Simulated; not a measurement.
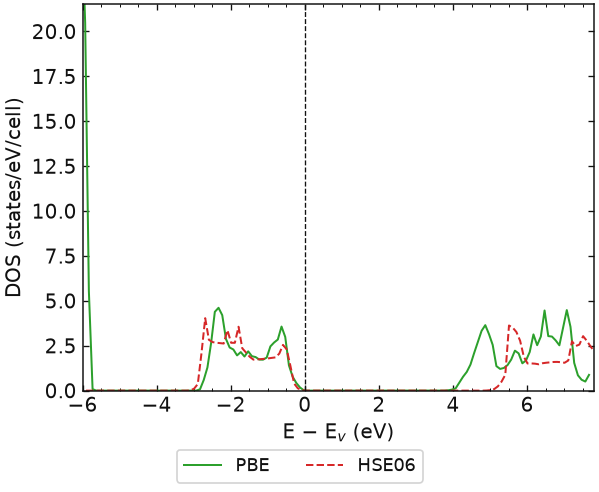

Total densities of states of Li₃SeF, space group Pm-3m (No. 221), 5 atoms in the cell, by two methods on the same cell. Each is counted from its own valence-band top.

What changes from one method to the other?

Answer. PBE gives a gap of 3.74 eV and HSE06 gives a gap of 4.82 eV.

The meshes differ, so part of the difference in shape comes from the coarser one.

Settings. PBE: DFT PBE, scalar-relativistic, plane waves, PAW, no spin polarisation, 6×6×6 k mesh, 420 eV cutoff. HSE06: DFT HSE06, scalar-relativistic, plane waves, PAW, no spin polarisation, 4×4×4 k mesh, 420 eV cutoff, Gaussian smearing of 0.02 eV.

The structure is an invented one, so it need not be a known or stable phase. The starting guess was a poor one.

Time and hardware: of two timed runs behind this (inputs of 5 atoms), the shorter needed 15 s of wall time and the longer 86 s, on one thread of AMD EPYC 9R45 (Zen 5). The hosts were shared with other jobs. The program was a development build.
